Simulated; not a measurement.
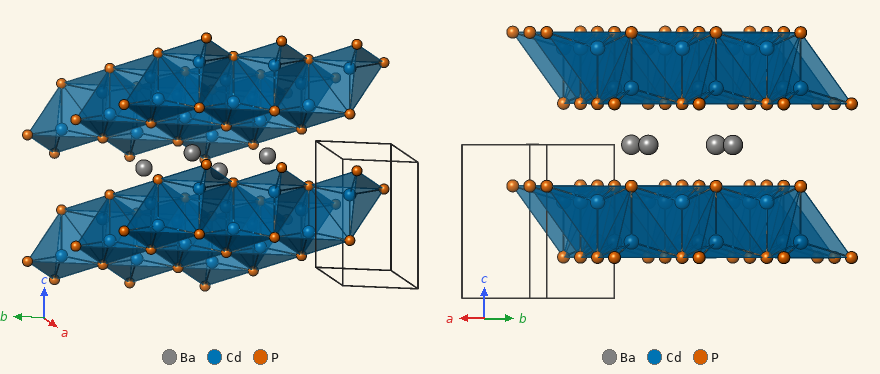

Polyhedra are drawn about Cd (bonds: Cd–P below 3.1 Å); other atoms are plain spheres. Two views of the same piece.

BaCd2P2 (space group P-3m1, No. 164): the input geometry of an electronic-structure calculation (not necessarily at equilibrium).

**What figure surrounds each Cd atom, and what does it share with the other drawn polyhedra?**

Cd: CdP4 tetrahedron, sharing edges with three neighbours and corners with six neighbours.

**How do these polyhedra hang together as a whole?**

They form layers of corner- and edge-sharing tetrahedra parallel to (001). Their corner atoms also have Ba as close neighbours (those links are not drawn).

**How far apart are the centres of linked polyhedra?**

Centre to centre across a shared edge: 3.24 Å; across a shared corner: 4.44 Å.

Timing: the PBEsol single point behind this (5 atoms in its input) took 12 s of wall time on one thread (processor not recorded). The program was a development build.
